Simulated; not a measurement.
# Single-point calculation of SbPb3

The run: single-point calculation of SbPb3 (P1, 4 atoms in the cell). Method and program: DFT PBE, scalar-relativistic, plane waves, PAW, no spin polarisation.

The structure derives from a Materials Project entry. It belongs to a series of runs on one base structure; here: one atom moved. Figures and captions count atoms from 1; the log counts them from 0 in places.

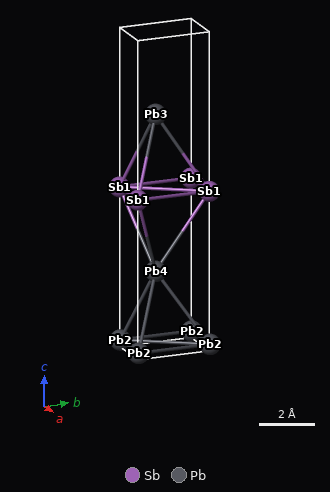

*The input geometry (ball-and-stick view of the cell of the calculation, seen slightly off an axis; atoms are numbered from 1 in the order of the input).*

Key numbers

- outcome: converged
- space group (tolerance 0.01 Å): P1 (1)
- electrons treated: 57
- free energy: −42203.3740 eV
- Fermi energy: 10.621 eV
- gap on the k-point mesh: none (metallic)
- pressure: 1.00 GPa
- largest force (length of the vector): 0.674 eV/Å
- hardware: 1 thread of an Arm (aarch64) CPU, shared host
- wall time: 2.9 min
- peak memory: 1 GiB

Notes

Spin–orbit coupling is left out, which matters for Pb.

Input file
```yaml
crystal:
  lattice:
    - [3.460950328, 0.0, 0.0]
    - [-1.730475164, 2.9972709053, 0.0]
    - [0.0, 0.0, 11.754285]
  atoms:
    - { symbol: Sb, position: [0.0, 0.0, 0.5] }
    - { symbol: Pb, position: [0.0698448359, -0.0075935745, 0.0233217078] }
    - { symbol: Pb, position: [0.66666667, 0.33333333, 0.745946] }
    - { symbol: Pb, position: [0.66666667, 0.33333333, 0.254054] }
basis:
  ecutwfc: 420
kpoints:
  mp_grid: { grid: [12, 12, 4] }
hamiltonian:
  xc: pbe
scf:
  occupations: { method: gaussian, width: 0.1 }
output:
  forces: true
  stress: true
  eigenvalues: true
  populations: true
```

Command:
```bash
dft run input.yaml --threads 1 --pin off --max-ram 1331MiB --backend cpu --events-out ev --progress --plain --runs-dir out
```

Output
```
Engine: dft, aarch64-unknown-linux-gnu
Pseudopotentials: kind: paw
Pseudopotential: Sb, paw, valence charge 15, recommended cutoff 420 eV (normal), Sb.paw
Pseudopotential: Pb, paw, valence charge 14, recommended cutoff 420 eV (normal), Pb.paw
Functional definition: PBE
  parameter kappa = 0.804
  parameter beta = 0.06672455060314922
  exchange = pbe_x(kappa = kappa, mu = beta*pi^2/3)
  correlation = pbe_c(beta = beta)
Crystal: 4 atoms, lattice volume = 121.932 Å³
Basis set: ecut = 420 eV, 2361 PW (Γ), exchange–correlation on 48×48×160 points (8 copies of the dense FFT grid, shifted against one another)
Bands: 35, of which v1, the nominal top of the filled ones, is band 29 counted from 1 (28 counted from 0)
Symmetry: 1 space group operations
Space group: P1 (ITA 1), of the structure as read, at distance tolerance 5.0e-5 Å
k-points: 292 of 576 (time reversal used)
Non-local potential: Sb, projectors of the file, l = 0: 2, l = 1: 2, l = 2: 2, l = 3: 2
Non-local potential: Pb, projectors of the file, l = 0: 2, l = 1: 2, l = 2: 2, l = 3: 2
PAW form: soft (Blöchl's): semilocal exchange-correlation on the pseudo side does not see the compensation charge
PAW one-centre angular grid: Sb, 590 points (default); XC on 64 Gauss nodes
PAW one-centre angular grid: Pb, 590 points (default); XC on 64 Gauss nodes
Initial density: superposition of atomic densities (neutral atoms: chi_scale 0, normalization atom), corrected by the library's trained network
Initial wavefunctions: pseudopotential atomic-orbital guess
Functional: x = pbe(κ = 0.804, μ = 0.2195149727645171), c = pbe(β = 0.06672455060314922)
SCF iter   1: F=—  HF=-42203.379424 eV  |F-HF|=—  |Δ(HF+E_count)|=         —  Δρ=1.86e-3  dr2=3.92e-2  ethr=1.77e-3  ⟨swp⟩=8.6  Hψ=50003  notcnv=0
preconditioner: auto → Kerker (q_TF=auto, 2.404 Å⁻¹)  [metal: Δε(μ)=0.007 eV  Ē_g=15.292 eV  σ=0.100 eV  W_gap=0.04  n_scr=38 (ndim 8)  ℏωp=23.1 eV  f_vac=0.000  D(μ)=2.38/eV (n_scr^D=6)]
SCF iter   2: F=—  HF=-42203.375268 eV  |F-HF|=—  |Δ(HF+E_count)|=   4.16e-3  Δρ=1.16e-3  dr2=1.67e-2  ethr=6.87e-5  ⟨swp⟩=1.0  Hψ=12560  notcnv=0  defer=1
SCF iter   3: F=—  HF=-42203.374061 eV  |F-HF|=—  |Δ(HF+E_count)|=   1.21e-3  Δρ=3.99e-4  dr2=6.33e-4  ethr=2.93e-5  ⟨swp⟩=1.5  Hψ=9948  notcnv=0  defer=1
SCF iter   4: F=—  HF=-42203.373997 eV  |F-HF|=—  |Δ(HF+E_count)|=   6.39e-5  Δρ=2.02e-4  dr2=1.32e-4  ethr=1.11e-6  ⟨swp⟩=2.1  Hψ=14199  notcnv=0  defer=1
SCF iter   5: F=—  HF=-42203.373984 eV  |F-HF|=—  |Δ(HF+E_count)|=   1.30e-5  Δρ=8.71e-5  dr2=9.86e-6  ethr=2.32e-7  ⟨swp⟩=2.9  Hψ=18343  notcnv=0  defer=1
SCF iter   6: F=—  HF=-42203.373972 eV  |F-HF|=—  |Δ(HF+E_count)|=   1.21e-5  Δρ=1.71e-5  dr2=5.72e-7  ethr=1.73e-8  ⟨swp⟩=2.1  Hψ=17751  notcnv=0  defer=1
SCF iter   7: F=-42203.373972 eV  HF=-42203.373972 eV  |F-HF|=2.46e-8  |Δ(HF+E_count)|=   3.78e-8  Δρ=5.25e-6  dr2=6.64e-8  ethr=1.75e-10  ⟨swp⟩=9.4  Hψ=51432  notcnv=0
SCF 1 converged in 7 iterations: F = -42203.373972 eV  dr2 = 6.64e-8
  greatest PAW one-centre occupation: 0.996 electrons in one spin orbital (limit 2), on the Sb atom at site 0 (counted from 0), in its partial waves of l = 2
SCF converged after 7 iterations
Free energy (F): -42203.373972 eV
Harris-Foulkes:  -42203.373972 eV  (|F-HF|=2.46e-8)
Internal energy: -42203.362763 eV  (E = F + TS)
E sigma→0 (E₀):  -42203.368368 eV
Entropy (-TS):   -0.011209 eV (-2.802 meV/atom)
Fermi energy:    10.620551 eV
--- Per-component energies (eV) ---
  E_band       = -283.530846
  E_kinetic    = 1072.479172
  E_local      = -4686.381781  (includes V_loc(G=0)·N_el)
  E_nonlocal   = 1410.071220
  E_hartree    = 1955.152296
  E_xc         = -800.497783
  E_vxc        = -493.310795  (∫ρ·V_xc dr)
  E_paw        = -35790.931431  (= ΣΔE_a)
  E_vpaw       = -1496.698048  (= ΣTr[D̂ρ^β])
  E_aug_tail   = 0.000142  (compensation charges beyond the density's cutoff)
  E_ewald      = -5363.254599
  E_smearing   = -0.011209  (= −TS)
  E_closure    = -0.000000  (closes the sum)
  Σ components = -42203.373972   (vs F -42203.373972, Δ=0.00e0)
--- Forces (eV/Å), atoms counted from 1 ---
  atom   1  Sb     0.00903672     0.00213462     0.17497544
  atom   2  Pb    -0.11168052    -0.01774360    -0.66449143
  atom   3  Pb     0.01316371     0.00028154     0.03274862
  atom   4  Pb     0.08948056     0.01532761     0.45677415
  max |Σ_I F_I| component: 6.78e-6 eV/Å
--- Stress (GPa, compression-positive) ---
        0.735830       0.138516       0.279666
        0.138516       0.806837       0.047771
        0.279666       0.047771       1.450893
  P = ⅓ Tr σ = 0.9979 GPa (9.979 kbar)
--- Band table (eV; the first three rows and the last of 292) ---
  k-point 0: bands = ["-18.5964", "-18.5963", "-18.5349", "-18.5209", "-18.5190", "-6.5544", "-6.5387", "-6.5208", "-6.5082", "-6.4750", "-6.4739", "-6.4661", "-6.4516", "-6.4341", "-6.3732", "-6.3278", "-6.3208", "-6.3125", "-6.2405", "-6.1948", "-1.3078", "-0.4277", "0.2243", "2.0408", "6.1368", "10.2782", "10.8595", "14.5069", "14.5140", "16.5413", "16.8102", "17.0312", "17.4085", "17.4116", "17.6195"]
  k-point 1: bands = ["-18.5964", "-18.5963", "-18.5349", "-18.5210", "-18.5190", "-6.5544", "-6.5387", "-6.5208", "-6.5082", "-6.4750", "-6.4739", "-6.4661", "-6.4516", "-6.4341", "-6.3733", "-6.3279", "-6.3207", "-6.3125", "-6.2405", "-6.1948", "-1.2618", "-0.6323", "0.5418", "1.7968", "6.5329", "8.9857", "12.2938", "14.5085", "14.5142", "15.9168", "16.5230", "17.0194", "17.4277", "17.4285", "17.6136"]
  k-point 2: bands = ["-18.5964", "-18.5963", "-18.5349", "-18.5210", "-18.5190", "-6.5543", "-6.5387", "-6.5208", "-6.5082", "-6.4750", "-6.4739", "-6.4661", "-6.4516", "-6.4341", "-6.3733", "-6.3280", "-6.3207", "-6.3124", "-6.2405", "-6.1948", "-1.1950", "-0.8004", "0.9388", "1.4236", "7.2820", "7.9031", "13.6948", "14.5097", "14.5141", "14.5967", "16.5053", "17.0088", "17.4464", "17.4468", "17.6071"]
  k-point 291: bands = ["-18.6049", "-18.5445", "-18.5410", "-18.5263", "-18.5007", "-6.6437", "-6.5887", "-6.5458", "-6.5242", "-6.4890", "-6.4629", "-6.4187", "-6.3583", "-6.3229", "-6.2680", "-6.2379", "-6.2095", "-6.2023", "-6.1819", "-6.1512", "2.0468", "2.4246", "3.2310", "3.7553", "6.2998", "6.6312", "7.7107", "8.1186", "10.6842", "11.2910", "11.8954", "12.8127", "13.2266", "14.0151", "14.7551"]
--- Löwdin populations: 4 sites ---
  site symbol       q [e]
     0     Sb     14.9552
     1     Pb     13.9817
     2     Pb     13.9469
     3     Pb     13.9540
  spilling = 0.002846 (of n_electrons = 57.000000)
```

File populations.tsv
```
# site	symbol	l	j	q
# orbitals = lowdin
# n_electrons = 57.000000
# spilling = 0.002846
0	Sb	0_5S	-	1.883482
0	Sb	1_5P	-	3.073210
0	Sb	2_4D	-	9.998509
1	Pb	0_6S	-	1.808940
1	Pb	1_6P	-	2.183397
1	Pb	2_5D	-	9.989319
2	Pb	0_6S	-	1.851931
2	Pb	1_6P	-	2.102983
2	Pb	2_5D	-	9.991992
3	Pb	0_6S	-	1.833219
3	Pb	1_6P	-	2.131234
3	Pb	2_5D	-	9.989545
```

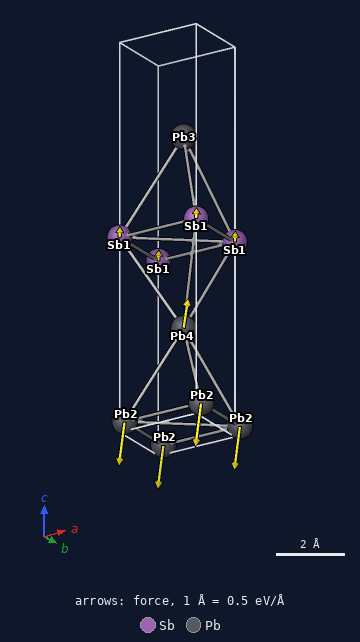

*Forces on the atoms as yellow arrows (ball-and-stick view of the cell of the calculation, seen at an oblique angle; atoms are numbered from 1 in the order of the input); the smallest are left out.*

The largest act on Pb2 (0.67 eV/Å); Pb4 (0.47 eV/Å). The geometry is not a stationary point of this energy.

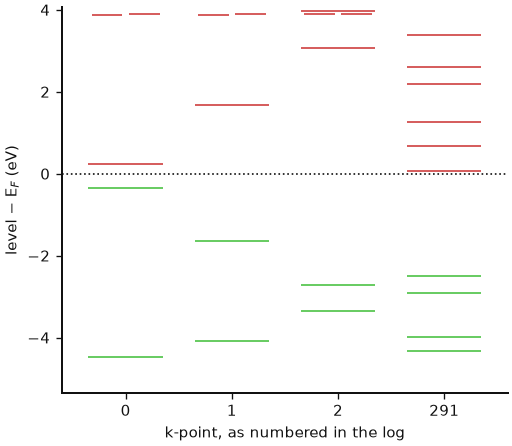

*Kohn–Sham levels near the Fermi level (dotted) at the few k-points that the log prints; levels within 0.02 eV of each other stand side by side.*

The system is metallic on the full mesh.
